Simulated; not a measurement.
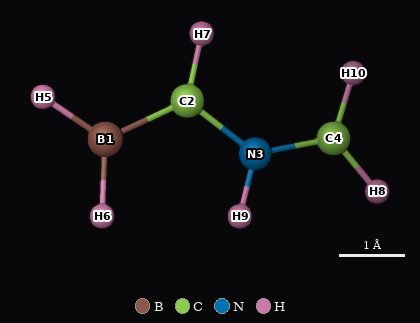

*The structure as given in the input (ball-and-stick view, seen at a tilt; atoms are numbered from 1 in the order of the input).*

Bond lengths as drawn: B–C 1.47 Å, B–H 1.20 to 1.21 Å, C–H 1.08 to 1.09 Å, C–N 1.30 to 1.36 Å and H–N 1.02 Å.

# Single-point calculation, with input and output: C$_{2}$H$_{6}$BN

System: C$_{2}$H$_{6}$BN.
Method: RKS wB97M-V/def2-TZVPP.

The geometry comes from this level: PBE0-D4/def2-TZVP.

Output:
```
Functional definition: wB97M-V
  name "wB97M-V"
  cite "Mardirossian & Head-Gordon, J. Chem. Phys. 144, 214110 (2016) doi:10.1063/1.4952647"
  cite "Becke, J. Chem. Phys. 107, 8554 (1997) doi:10.1063/1.475007"
  cite "Vydrov & Van Voorhis, J. Chem. Phys. 133, 244103 (2010) doi:10.1063/1.3521275"
  # Of w^i u^j: cxij and so on, Table III.
  parameter omega = 0.3/bohr
  parameter cx = 0.15
  parameter cx01 = 1.007
  parameter cx10 = 0.259
  parameter css00 = 0.443
  parameter css04 = -1.437
  parameter css10 = -4.535
  parameter css20 = -3.390
  parameter css43 = 4.278
  parameter cos00 = 1.000
  parameter cos10 = 1.358
  parameter cos20 = 2.924
  parameter cos21 = -8.812
  parameter cos60 = -1.390
  parameter cos61 = 9.142
  parameter b = 6.0
  parameter c = 0.01
  gx(w, u) = 1 - cx + cx01*u + cx10*w
  gss(w, u) = css00 + css04*u^4 + css10*w + css20*w^2 + css43*w^4*u^3
  gos(w, u) = cos00 + cos10*w + (cos20 + cos21*u)*w^2 + (cos60 + cos61*u)*w^6
  exchange = spin_sum(e_x_unif_sr(omega)*gx(b97_w, b97_u_x)) + cx*exact_x_sr(omega) + exact_x_lr(omega)
  correlation = spin_sum(e_c_pw_mod_same_spin*gss(b97_w, b97_u_same))
      + integral(e_c_pw_mod_opposite_spin*gos(b97_w_opposite, b97_u_opposite)) + vv10(b, c)
1038 factors; their error is unknown
280 factors; integrals over basis functions are off by at most 1.3e-5 eV
mean field evaluation 1: about -4331.8641 eV, gradient 3.9e1 eV
mean field evaluation 2: about -4333.2963 eV, gradient 3.2e1 eV
mean field evaluation 4: about -4335.7126 eV, gradient 2.1e0 eV
mean field evaluation 8: about -4335.7297 eV, gradient 4.6e-2 eV
mean field evaluation 16: about -4335.7226 eV, gradient 6.6e-5 eV
mean field -4335.72260174 eV, -159.3348667557 hartree, gradient 6.6e-5 eV, S^2 0.000000; 0 other end points of the search recorded, 0 dependent functions left out
reference -4335.72265361 eV, -159.3348686618 hartree; 15, 15 occupied and 193, 193 virtual orbitals, 1038 factors
Total energy: -4335.72265361 eV, -159.3348686618 hartree
```

The run was set up as follows.

Input:
```yaml
crystal:
  periodic: [false, false, false]
  atoms:
    - {symbol: B, position_ang: [-0.211116, 1.520921, 0.549104]}
    - {symbol: C, position_ang: [0.133819, 0.296422, -0.196612]}
    - {symbol: N, position_ang: [0.508115, -0.810502, 0.503437]}
    - {symbol: C, position_ang: [0.859784, -2.002921, 0.122668]}
    - {symbol: H, position_ang: [-0.548058, 2.529880, 0.002982]}
    - {symbol: H, position_ang: [-0.144744, 1.483521, 1.755114]}
    - {symbol: H, position_ang: [0.130579, 0.148894, -1.272208]}
    - {symbol: H, position_ang: [1.120571, -2.736080, 0.869277]}
    - {symbol: H, position_ang: [0.501770, -0.642768, 1.506447]}
    - {symbol: H, position_ang: [0.883299, -2.233778, -0.932282]}
basis:
  gaussian: {orbitals: def2-TZVPP}
hamiltonian: {xc: {name: wB97M-V}}
```

Run as:
```bash
dft run in.yaml --threads 2 --pin off --events-out ev --progress --plain --max-ram 4352MiB
```

Summary:

| quantity | value |
| --- | --- |
| outcome | converged |
| total energy | −4335.7227 eV |
| SCF solution under orbital rotations | stable |
| hardware | 2 threads of AMD EPYC, 23 GiB of memory available, shared host |
| wall time | 6 s (CPU time 11 s) |
| peak memory | 0.42 GiB |
